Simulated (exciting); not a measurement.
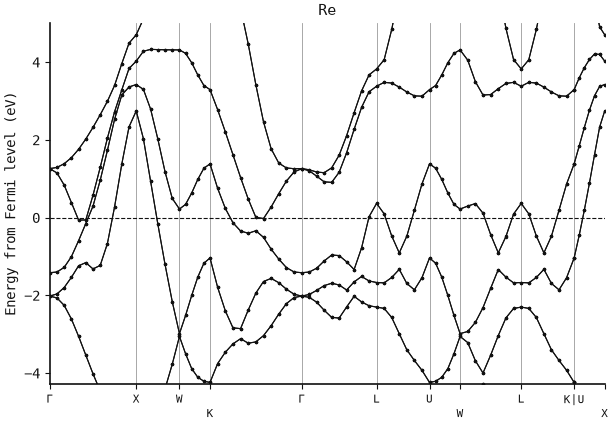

Band structure. Energies are counted from the Fermi level.

> What lattice type does the k path imply?

A face-centred cubic lattice: the path Γ–X–W–K–Γ–L–U–W–L–K|U–X runs through the special points of its Brillouin zone.

System: fcc Re, space group Fm-3m (No. 225), 1 atom in the primitive cell.

```
Re
1.0
     0.00000    1.97500    1.97500
     1.97500    0.00000    1.97500
     1.97500    1.97500    0.00000
Re
1
Direct
  0.00000 0.00000 0.00000
```

exciting sodium; LDA, all-electron LAPW+lo, shipped species files, valence relativity iora*, spin-orbit coupling, no magnetisation, 9×9×9 k mesh, Gaussian smearing of 0.05 eV.

> Is there a gap at the Fermi level?

A metal: bands cross the Fermi level along this path.

The k mesh is thin for a metal, so its Fermi level is uncertain. This isn't the form of Re at room conditions, which is hcp. Bands are joined in order of energy, so crossings between the computed points show as kinks or gaps.

A run of the LDA band structure with spin-orbit coupling behind this took 82 s of wall time on one thread of Arm Neoverse V2. Command: `OMP_NUM_THREADS=1 exciting_smp`. The host was shared with other jobs, which can slow a run.
